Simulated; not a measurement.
# C₂H₂F₄: a spread of methods and bases

Aim: run C₂H₂F₄ under a spread of inputs, and see what each costs and gives.

Method: the settings change from run to run; program: unnamed code, Gaussian basis.

## (1) The relaxed structure

The structure was relaxed beforehand with PBE0-D4 in a triple-zeta def2 set.

SMILES `FCC(F)(F)F`, 8 atoms, charge 0, spin multiplicity 1.

Atoms are counted from 1 here; the program's logs count them from 0.

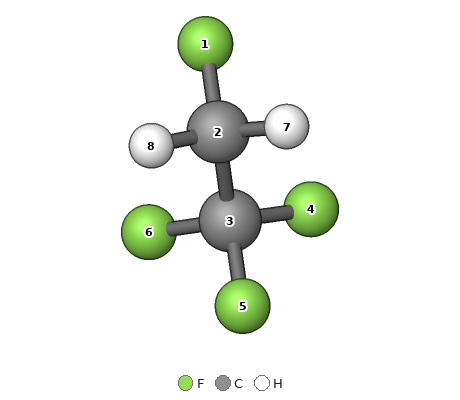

The structure; fluorine green, carbon grey, hydrogen white; atoms are numbered from 1 in the order of the file.

As a file:

```xyz
8
charge 0, multiplicity 1
F    -0.2246   -1.5065    0.9152
C    -0.2112   -0.7378   -0.2117
C     0.2112    0.6743    0.1355
F     1.4344    0.7113    0.6624
F     0.2171    1.4118   -0.9821
F    -0.6246    1.2436    1.0029
H     0.5020   -1.1486   -0.9301
H    -1.2123   -0.7051   -0.6479
```

## (2) SVWN5/STO-3G

This run has unrestricted orbitals.

in.yaml

```yaml
crystal:
  periodic: [false, false, false]
  atoms:
    - {symbol: F, position_ang: [-0.224613, -1.506534, 0.915157]}
    - {symbol: C, position_ang: [-0.211199, -0.737778, -0.211657]}
    - {symbol: C, position_ang: [0.211238, 0.674252, 0.135451]}
    - {symbol: F, position_ang: [1.434396, 0.711331, 0.662421]}
    - {symbol: F, position_ang: [0.217106, 1.411780, -0.982138]}
    - {symbol: F, position_ang: [-0.624553, 1.243566, 1.002905]}
    - {symbol: H, position_ang: [0.502027, -1.148620, -0.930051]}
    - {symbol: H, position_ang: [-1.212300, -0.705097, -0.647889]}
basis:
  gaussian: {orbitals: STO-3G}
magnetization: {spin_polarized: true, initial_magnetization: 0}
hamiltonian: {xc: {name: SVWN5}}
```

The run is started by

```bash
dft run in.yaml --threads 2 --pin off --events-out ev --progress --plain --max-ram 32768MiB --backend cpu
```

Log:

```text
Functional definition: SVWN5
  name "SVWN5"
  cite "Dirac, Proc. Camb. Phil. Soc. 26, 376 (1930) doi:10.1017/S0305004100016108"
  cite "Slater, Phys. Rev. 81, 385 (1951) doi:10.1103/PhysRev.81.385"
  cite "Vosko, Wilk & Nusair, Can. J. Phys. 58, 1200 (1980) doi:10.1139/p80-159"
  exchange = slater_x
  correlation = vwn5_c
474 factors; integrals over basis functions are off by at most 3.4e-5 eV
mean field evaluation 1: about -12697.9978 eV, gradient 1.7e1 eV
mean field evaluation 2: about -12696.5387 eV, gradient 2.5e1 eV
mean field evaluation 4: about -12699.6177 eV, gradient 7.3e-1 eV
mean field evaluation 8: about -12699.5250 eV, gradient 8.5e-3 eV
mean field -12699.52496654 eV, -466.6989344730 hartree, gradient 6.3e-5 eV, S^2 0.000000; 0 other end points of the search recorded, 0 dependent functions left out
reference -12699.52497839 eV, -466.6989349088 hartree; 25, 25 occupied and 7, 7 virtual orbitals, 474 factors
Total energy: -12699.52497839 eV, -466.6989349088 hartree
```

Run time: 0.71 s. Hardware: 2 threads, shared host.

⟨S²⟩ 0.000.

## (3) SVWN5/STO-3G

This run has atoms shaken by 0.15 Å.

in.yaml

```yaml
crystal:
  periodic: [false, false, false]
  atoms:
    - {symbol: F, position_ang: [-0.057252, -1.262159, 0.857468]}
    - {symbol: C, position_ang: [-0.176118, -0.662273, -0.155306]}
    - {symbol: C, position_ang: [0.429370, 0.647414, 0.133460]}
    - {symbol: F, position_ang: [1.513103, 0.679729, 0.622633]}
    - {symbol: F, position_ang: [0.161078, 1.447009, -1.005836]}
    - {symbol: F, position_ang: [-0.589320, 1.352525, 0.825372]}
    - {symbol: H, position_ang: [0.543492, -0.991090, -1.279844]}
    - {symbol: H, position_ang: [-1.301750, -0.745493, -0.694184]}
basis:
  gaussian: {orbitals: STO-3G}
hamiltonian: {xc: {name: SVWN5}}
output: {forces: true}
```

Same command.

Log:

```text
Functional definition: SVWN5
  name "SVWN5"
  cite "Dirac, Proc. Camb. Phil. Soc. 26, 376 (1930) doi:10.1017/S0305004100016108"
  cite "Slater, Phys. Rev. 81, 385 (1951) doi:10.1103/PhysRev.81.385"
  cite "Vosko, Wilk & Nusair, Can. J. Phys. 58, 1200 (1980) doi:10.1139/p80-159"
  exchange = slater_x
  correlation = vwn5_c
471 factors; integrals over basis functions are off by at most 2.7e-5 eV
mean field evaluation 1: about -12692.7030 eV, gradient 2.8e1 eV
mean field evaluation 2: about -12687.0890 eV, gradient 5.4e1 eV
mean field evaluation 4: about -12695.1808 eV, gradient 2.2e0 eV
mean field evaluation 8: about -12695.0932 eV, gradient 1.4e-1 eV
mean field evaluation 16: about -12695.0933 eV, gradient 4.3e-5 eV
mean field -12695.09326845 eV, -466.5360725722 hartree, gradient 4.3e-5 eV, S^2 0.000000; 0 other end points of the search recorded, 0 dependent functions left out
the calculation of the forces begins
reference -12695.09328003 eV, -466.5360729978 hartree; 25, 25 occupied and 7, 7 virtual orbitals, 471 factors
Total energy: -12695.09328003 eV, -466.5360729978 hartree
Atom 0 at    -0.057252    -1.262159     0.857468 Å, force     1.216153   -10.420987    13.392054 eV/Å
Atom 1 at    -0.176118    -0.662273    -0.155306 Å, force    -2.027154     2.780083   -17.984855 eV/Å
Atom 2 at     0.429370     0.647414     0.133460 Å, force   -15.001500     5.661488    -7.189599 eV/Å
Atom 3 at     1.513103     0.679729     0.622633 Å, force    13.094338     0.383708     5.702028 eV/Å
Atom 4 at     0.161078     1.447009    -1.005836 Å, force     2.378435     0.399991    -2.625685 eV/Å
Atom 5 at    -0.589320     1.352525     0.825372 Å, force    -0.444878     0.148780     3.603259 eV/Å
Atom 6 at     0.543492    -0.991090    -1.279844 Å, force    -1.753929    -0.027435     3.511217 eV/Å
Atom 7 at    -1.301750    -0.745493    -0.694184 Å, force     2.538535     1.074372     1.591580 eV/Å
Dipole moment:     0.133389    -0.211852     0.052297 e Å
```

It took 0.91 s on 2 threads, shared host.

Largest force 18.311 eV/Å, dipole 1.23 D.

## (4) PBE-QIDH/def2-mTZVPP

Options: multiplicity 3, finite nuclei.

in.yaml

```yaml
crystal:
  periodic: [false, false, false]
  atoms:
    - {symbol: F, position_ang: [-0.224613, -1.506534, 0.915157]}
    - {symbol: C, position_ang: [-0.211199, -0.737778, -0.211657]}
    - {symbol: C, position_ang: [0.211238, 0.674252, 0.135451]}
    - {symbol: F, position_ang: [1.434396, 0.711331, 0.662421]}
    - {symbol: F, position_ang: [0.217106, 1.411780, -0.982138]}
    - {symbol: F, position_ang: [-0.624553, 1.243566, 1.002905]}
    - {symbol: H, position_ang: [0.502027, -1.148620, -0.930051]}
    - {symbol: H, position_ang: [-1.212300, -0.705097, -0.647889]}
basis:
  gaussian: {orbitals: def2-mTZVPP, nuclear_model: gaussian}
magnetization: {spin_polarized: true, initial_magnetization: 2}
hamiltonian: {xc: {name: PBE-QIDH}}
```

Same command.

Log:

```text
Functional definition: PBE-QIDH
  name "PBE-QIDH"
  cite "Brémond, Sancho-García, Pérez-Jiménez & Adamo, J. Chem. Phys. 141, 031101 (2014) doi:10.1063/1.4890314"
  cite "Perdew, Burke & Ernzerhof, Phys. Rev. Lett. 77, 3865 (1996) doi:10.1103/PhysRevLett.77.3865"
  parameter a = 3^(-1/3)
  parameter c = 1/3
  exchange = (1 - a)*pbe_x + a*exact_x
  correlation = (1 - c)*pbe_c + c*(mp2_os + mp2_ss)
1282 factors; integrals over basis functions are off by at most 9.2e-4 eV
mean field evaluation 1: about -12938.1405 eV, gradient 3.0e1 eV
mean field evaluation 2: about -12938.1988 eV, gradient 3.0e1 eV
mean field evaluation 4: about -12941.2964 eV, gradient 4.2e0 eV
mean field evaluation 8: about -12941.5135 eV, gradient 1.1e0 eV
mean field evaluation 16: about -12941.6204 eV, gradient 1.1e-1 eV
mean field evaluation 32: about -12941.6207 eV, gradient 3.4e-4 eV
mean field evaluation 64: about -12941.7455 eV, gradient 7.0e-2 eV
mean field -12941.74965676 eV, -475.6005276530 hartree, gradient 7.7e-6 eV, S^2 2.009659; 2 other end points of the search recorded, 0 dependent functions left out
6 core orbitals not correlated: weight in the atoms' cores, before any rotation towards them, 1.000 or more for the frozen orbitals, at most 0.000 for the correlated occupied ones
reference -12941.74966501 eV, -475.6005279562 hartree; 20, 18 occupied and 118, 120 virtual orbitals, 1282 factors
second order -34.03279774 eV of doubles, -0.00000000 eV of singles
Total energy: -12953.09393092 eV, -476.0174220391 hartree
```

It took 29 s on 2 threads, shared host.

⟨S²⟩ 2.010.

## (5) B2GP-PLYP/aug-cc-pVDZ

Changes to in.yaml since step 4:

```diff
@@ -12,4 +12,3 @@
 basis:
-  gaussian: {orbitals: def2-mTZVPP, nuclear_model: gaussian}
-magnetization: {spin_polarized: true, initial_magnetization: 2}
-hamiltonian: {xc: {name: PBE-QIDH}}
+  gaussian: {orbitals: aug-cc-pVDZ}
+hamiltonian: {xc: {name: B2GP-PLYP}}
```

Launched as before.

Log:

```text
Functional definition: B2GP-PLYP
  name "B2GP-PLYP"
  cite "Karton, Tarnopolsky, Lamère, Schatz & Martin, J. Phys. Chem. A 112, 12868 (2008) doi:10.1021/jp801805p"
  cite "Becke, Phys. Rev. A 38, 3098 (1988) doi:10.1103/PhysRevA.38.3098"
  cite "Lee, Yang & Parr, Phys. Rev. B 37, 785 (1988) doi:10.1103/PhysRevB.37.785"
  parameter a = 0.65
  parameter c = 0.36
  exchange = (1 - a)*b88_x + a*exact_x
  correlation = (1 - c)*lyp_c + c*(mp2_os + mp2_ss)
1482 factors; integrals over basis functions are off by at most 5.8e-4 eV
mean field evaluation 1: about -12948.8341 eV, gradient 4.1e1 eV
mean field evaluation 2: about -12948.8760 eV, gradient 4.1e1 eV
mean field evaluation 4: about -12951.6245 eV, gradient 3.2e0 eV
mean field evaluation 8: about -12951.6488 eV, gradient 8.4e-2 eV
mean field evaluation 16: about -12951.6488 eV, gradient 1.8e-5 eV
mean field -12951.64883967 eV, -475.9643159149 hartree, gradient 4.0e-6 eV, S^2 0.000000; 0 other end points of the search recorded, 0 dependent functions left out
6 core orbitals not correlated: weight in the atoms' cores, before any rotation towards them, 1.000 or more for the frozen orbitals, at most 0.000 for the correlated occupied ones
reference -12951.64896079 eV, -475.9643203662 hartree; 19, 19 occupied and 131, 131 virtual orbitals, 1482 factors
second order -33.67152692 eV of doubles, -0.00000000 eV of singles
Total energy: -12963.77071048 eV, -476.4097864509 hartree
```

It took 8.1 s on 2 threads, shared host.

## (6) PBE-QIDH/def2-mTZVPP

This run has charge -1, multiplicity 2, high accuracy.

Changes to in.yaml since step 5:

```diff
@@ -12,3 +12,6 @@
 basis:
-  gaussian: {orbitals: aug-cc-pVDZ}
-hamiltonian: {xc: {name: B2GP-PLYP}}
+  gaussian: {orbitals: def2-mTZVPP}
+total_charge: -1
+magnetization: {spin_polarized: true, initial_magnetization: 1}
+hamiltonian: {xc: {name: PBE-QIDH}}
+accuracy: high
```

The command is unchanged.

Log:

```text
Functional definition: PBE-QIDH
  name "PBE-QIDH"
  cite "Brémond, Sancho-García, Pérez-Jiménez & Adamo, J. Chem. Phys. 141, 031101 (2014) doi:10.1063/1.4890314"
  cite "Perdew, Burke & Ernzerhof, Phys. Rev. Lett. 77, 3865 (1996) doi:10.1103/PhysRevLett.77.3865"
  parameter a = 3^(-1/3)
  parameter c = 1/3
  exchange = (1 - a)*pbe_x + a*exact_x
  correlation = (1 - c)*pbe_c + c*(mp2_os + mp2_ss)
2998 factors; integrals over basis functions are off by at most 3.8e-9 eV
mean field evaluation 1: about -12944.8788 eV, gradient 2.6e1 eV
mean field evaluation 2: about -12944.9418 eV, gradient 2.6e1 eV
mean field evaluation 4: about -12947.7763 eV, gradient 2.5e0 eV
mean field evaluation 8: about -12947.8220 eV, gradient 2.3e-1 eV
mean field evaluation 16: about -12947.8268 eV, gradient 1.7e-2 eV
mean field evaluation 32: about -12947.8268 eV, gradient 1.7e-5 eV
mean field -12947.82683375 eV, -475.8238597880 hartree, gradient 8.2e-8 eV, S^2 0.752572; 2 other end points of the search recorded, 0 dependent functions left out
6 core orbitals not correlated: weight in the atoms' cores, before any rotation towards them, 1.000 or more for the frozen orbitals, at most 0.000 for the correlated occupied ones
reference -12947.82683472 eV, -475.8238598238 hartree; 20, 19 occupied and 118, 119 virtual orbitals, 2998 factors
second order -35.18418693 eV of doubles, -0.00000000 eV of singles
Total energy: -12959.55489703 eV, -476.2548581641 hartree
```

It took 34 s on 2 threads, shared host; peak memory 0.91 GiB.

⟨S²⟩ 0.753.

(Part 1 of 2 ends here.)
